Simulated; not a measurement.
**Ti: stress in a strained cell**

Ti is deformed so: zz strain of -2 %. What stress and forces result, by LAPW, PAW and all-electron datasets made for the crystal?

Program: an electronic-structure code. Level of theory: DFT PBE, scalar-relativistic. These are calculated values, not measurements.

### Step 1. The structure to begin with

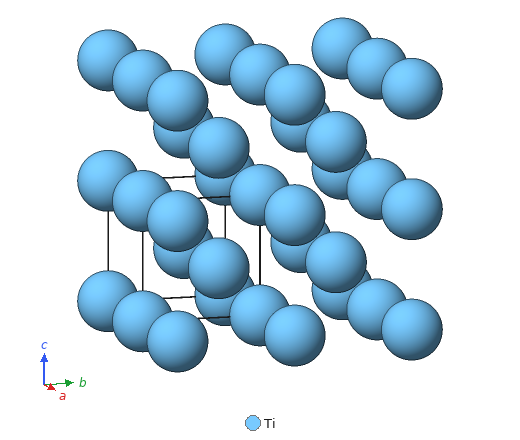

Start, viewed slightly off an axis; titanium blue. 2×2×2 cells are drawn. Atoms on the faces are drawn again on the opposite ones. The cell drawn here is the conventional one.

Coordinates:

```
CELL_PARAMETERS angstrom
-1.64100 1.64100 1.64100
1.64100 -1.64100 1.64100
1.64100 1.64100 -1.64100
ATOMIC_POSITIONS crystal
Ti 0.00000 0.00000 0.00000
```

### Step 2. After the deformation

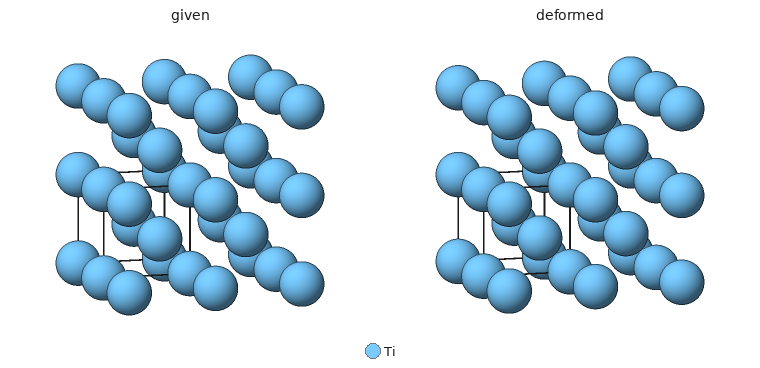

Given and deformed, at one scale.

Space group Im-3m before, I4/mmm after.

### Step 3. All-electron LAPW

Contents of input.yaml:

```yaml
crystal:
  lattice:
    - [-1.641, 1.641, 1.60818]
    - [1.641, -1.641, 1.60818]
    - [1.641, 1.641, -1.60818]
  atoms:
    - { symbol: Ti, position: [0.0, 0.0, 0.0] }
kpoints:
  mp_grid: { grid: [14, 14, 14] }
  band_path:
    path:
      - [0.0, 0.0, 0.0]
      - [0.0, 0.0, 0.5]
      - [-0.5, 0.5, 0.5]
      - [0.0, 0.0, 0.0]
      - [0.4901, 0.4901, -0.4901]
      - [-0.4901, 0.5099, 0.4901]
      - [-0.5, 0.5, 0.5]
      - [0.0, 0.0, 0.5]
      - [0.25, 0.25, 0.25]
    npoints: 5
scf:
  occupations: { method: fermi_dirac, width: 0.05 }
hamiltonian:
  xc: pbe
  pseudopotentials: { kind: all_electron, lapw: { basis_error: 0.00025 } }
output:
  forces: true
  stress: true
  eigenvalues: true
```

Command:

```
dft run input.yaml --threads 1 --pin off --max-ram 3072MiB --backend cpu --events-out ev --progress --plain --runs-dir out
```

Output, cut to the lines that bear on the results:

```text
LAPW: plane waves up to 8.371 Å⁻¹, error target 2.5e-4 eV per atom; small_component_spin mean_spin; Ti in spheres of 1.412 Å, 12 of its electrons in bands, Dirac shells []
[...]
Pseudopotentials: kind: all_electron
Pseudopotential: Ti, LAPW, valence charge 12, Koelling and Harmon's equation, gaussian nucleus
Functional definition: PBE
[...]
Crystal: 1 atoms, lattice volume = 17.323 Å³
Basis set: ecut = 266.99543933888486 eV, 177 PW (Γ), exchange–correlation at level 2
Bands: 10, of which v1, the nominal top of the filled ones, is band 6 counted from 1 (5 counted from 0)
Symmetry: 16 space group operations
Space group: I4/mmm (ITA 139), of the structure as read, at distance tolerance 2.6e-5 Å
k-points: 244 of 2744
[...]
SCF iter   1: F=—  HF=-23233.388654 eV  |F-HF|=—  |Δ(HF+E_count)|=         —  Δρ=2.36e-2  dr2=7.23e-2  ethr=5.97e-4  ⟨swp⟩=2.8  Hψ=17971  notcnv=0
[...]
SCF iter   6: F=-23233.228797 eV  HF=-23233.228797 eV  |F-HF|=9.74e-9  |Δ(HF+E_count)|=   3.34e-7  Δρ=4.36e-6  dr2=2.14e-9  ethr=1.68e-9  ⟨swp⟩=2.0  Hψ=7185  notcnv=0
[...]
NSCF: frozen V_eff on 41 k-points
SCF converged after 6 iterations
Free energy (F): -23233.228797 eV
[...]
E sigma→0 (E₀):  -23233.218880 eV
Entropy (-TS):   -0.019833 eV (-19.833 meV/atom)
Fermi energy:    13.575888 eV
[...]
--- Forces (eV/Å), atoms counted from 1 ---
  atom   1  Ti    -0.00000000     0.00000000     0.00000000
[...]
--- Stress (GPa, compression-positive) ---
       -0.133082       0.000000       0.000000
        0.000000      -0.133082      -0.000000
        0.000000      -0.000000      -0.809879
  P = ⅓ Tr σ = -0.3587 GPa (-3.587 kbar)
--- Band table (eV; the first three rows and the last of 244) ---
  k-point 0: bands = ["-42.9045", "-18.7742", "-18.7724", "-18.7724", "7.6491", "14.4798", "14.6268", "14.6268", "16.2529", "16.4261"]
[...]
```

Wall time 8.2 s (1 thread of Intel Xeon 6975P-C (Granite Rapids), shared host); peak memory 0.41 GiB.

In short: pressure -0.36 GPa; no gap.

### Step 4. Frozen-core PAW

Contents of input.yaml:

```yaml
crystal:
  lattice:
    - [-1.641, 1.641, 1.60818]
    - [1.641, -1.641, 1.60818]
    - [1.641, 1.641, -1.60818]
  atoms:
    - { symbol: Ti, position: [0.0, 0.0, 0.0] }
kpoints:
  mp_grid: { grid: [14, 14, 14] }
scf:
  occupations: { method: fermi_dirac, width: 0.05 }
hamiltonian:
  xc: pbe
  pseudopotentials: { kind: paw }
output:
  forces: true
  stress: true
  eigenvalues: true
  efg: { contact_densities: true }
```

Command:

```
dft run input.yaml --threads 1 --pin off --max-ram 3072MiB --backend cpu --events-out ev --progress --plain --runs-dir out
```

Output, cut to the lines that bear on the results:

```text
[...]
Pseudopotentials: kind: paw
Pseudopotential: Ti, paw, valence charge 12, recommended cutoff 420 eV (normal)
[... 1 set-up line as earlier in the session ...]
[...]
Crystal: 1 atoms, lattice volume = 17.323 Å³
Basis set: ecut = 420 eV, 337 PW (Γ), exchange–correlation on 40×40×40 points (8 copies of the dense FFT grid, shifted against one another)
Bands: 10, of which v1, the nominal top of the filled ones, is band 6 counted from 1 (5 counted from 0)
[... 2 set-up lines as earlier in the session ...]
k-points: 244 of 2744
[...]
SCF iter   1: F=—  HF=-2499.565058 eV  |F-HF|=—  |Δ(HF+E_count)|=         —  Δρ=2.11e-3  dr2=6.18e-4  ethr=1.77e-3  ⟨swp⟩=4.4  Hψ=12959  notcnv=0
[...]
SCF iter   6: F=-2499.564879 eV  HF=-2499.564879 eV  |F-HF|=5.78e-11  |Δ(HF+E_count)|=   3.47e-9  Δρ=8.99e-7  dr2=1.31e-10  ethr=1.94e-11  ⟨swp⟩=1.7  Hψ=7430  notcnv=0
[...]
SCF converged after 6 iterations
Free energy (F): -2499.564879 eV
[...]
E sigma→0 (E₀):  -2499.554962 eV
Entropy (-TS):   -0.019834 eV (-19.834 meV/atom)
Fermi energy:    13.160963 eV
[...]
--- Forces (eV/Å), atoms counted from 1 ---
  atom   1  Ti    -0.00000000    -0.00000000     0.00000000
[...]
--- Stress (GPa, compression-positive) ---
       -0.126725       0.000000       0.000000
        0.000000      -0.126725      -0.000000
        0.000000       0.000000      -0.798854
  P = ⅓ Tr σ = -0.3508 GPa (-3.508 kbar)
--- PAW observables at the nuclei: V_zz in 10²¹ V/m², potentials from the cell's mean, atoms counted from 1 ---
  atom   1  Ti V_zz =    +0.037008   η = 0.0000   by run symmetry: allowed
            electrostatic potential = -2531.310495 V   contact ρ = 56790.798377 e/Å³
--- Band table (eV; the first three rows and the last of 244) ---
  k-point 0: bands = ["-43.3178", "-19.1872", "-19.1852", "-19.1852", "7.2334", "14.0644", "14.2113", "14.2113", "15.8378", "16.0111"]
[...]
```

Wall time 1.6 s (1 thread of Intel Xeon 6975P-C (Granite Rapids), shared host); peak memory 0.41 GiB.

In short: pressure -0.35 GPa; no gap; Vzz Ti 0.04 (η = 0.00) (10²¹ V/m²).

### Step 5. Datasets made for this crystal

Changes to input.yaml since step 4:

```diff
@@ -13,3 +13,3 @@
   xc: pbe
-  pseudopotentials: { kind: paw }
+  pseudopotentials: { kind: all_electron, datasets: crystal }
 output:
```

Command:

```
dft run input.yaml --threads 1 --pin off --max-ram 3072MiB --backend cpu --events-out ev --progress --plain --runs-dir out
```

Output, cut to the lines that bear on the results:

```text
[...]
band count auto-derived: 7 (N_el = 4.0; filled up to band 2; 6 by the electrons, moments and atoms)
[...]
[... 1 set-up line as earlier in the session ...]
Pseudopotential: Ti, paw, valence charge 12, recommended cutoff 260 eV (normal), Koelling and Harmon's equation, gaussian nucleus
[... 1 set-up line as earlier in the session ...]
[...]
Crystal: 1 atoms, lattice volume = 17.323 Å³
Basis set: ecut = 260 eV, 169 PW (Γ), exchange–correlation on 30×30×30 points (8 copies of the dense FFT grid, shifted against one another)
Bands: 7, of which v1, the nominal top of the filled ones, is band 2 counted from 1 (1 counted from 0)
[... 2 set-up lines as earlier in the session ...]
k-points: 244 of 2744
[...]
SCF iter   1: F=—  HF=-23233.448107 eV  |F-HF|=—  |Δ(HF+E_count)|=         —  Δρ=5.84e-2  dr2=6.26e-1  ethr=1.57e-2  ⟨swp⟩=2.1  Hψ=10536  notcnv=0
[...]
Fermi energy:    13.575781 eV
[...]
  The terms above E_closure are by the made datasets' own strengths, without shells solved beside the bands.
--- Forces (eV/Å), atoms counted from 1 ---
  atom   1  Ti     0.00000000     0.00000000     0.00000000
[...]
--- Stress (GPa, compression-positive) ---
       -0.132680      -0.000000      -0.000000
       -0.000000      -0.132680       0.000000
       -0.000000       0.000000      -0.809536
  P = ⅓ Tr σ = -0.3583 GPa (-3.583 kbar)
  It holds what live shells' own plane waves past their cutoff add
--- PAW observables at the nuclei: V_zz in 10²¹ V/m², potentials from the cell's mean, atoms counted from 1 ---
  atom   1  Ti V_zz =    +0.037157   η = 0.0000   by run symmetry: allowed
            electrostatic potential = -2531.241449 V   contact ρ = 56838.193374 e/Å³
--- Band table (eV; the first three rows and the last of 244) ---
  k-point 0: bands = ["7.6491", "14.4797", "14.6266", "14.6266", "16.2528"]
[...]
```

Run time: 3.4 s. Hardware: 1 thread of Intel Xeon 6975P-C (Granite Rapids), shared host; peak memory 0.4 GiB.

In short: pressure -0.36 GPa; no gap; Vzz Ti 0.04 (η = 0.00) (10²¹ V/m²).

### Step 6. Side by side

Stress (GPa, compression positive):

```
          method     xx     yy     zz    yz    xz    xy
            LAPW  -0.13  -0.13  -0.81  0.00  0.00  0.00
             PAW  -0.13  -0.13  -0.80  0.00  0.00  0.00
crystal datasets  -0.13  -0.13  -0.81  0.00  0.00  0.00
```

```
          method  pressure (GPa)  Vzz Ti (10²¹ V/m²)  SCF cycles, all passes
            LAPW           -0.36                   –                       6
             PAW           -0.35                0.04                       6
crystal datasets           -0.36                0.04                       7
```

### Step 7. Outcome

```
                                 quantity                                              value
                                 pressure  LAPW -0.36, PAW -0.35, crystal datasets -0.36 GPa
largest shear or deviatoric stress (LAPW)                                           0.45 GPa
```

In words: The largest part of the stress beyond the pressure is 0.45 GPa in size, in the zz component. No run of the undeformed cell stands beside it, so the pressure holds what the given cell had before the change. PAW: stress within 0.01 GPa of LAPW. Crystal datasets: stress within 0.01 GPa of LAPW.
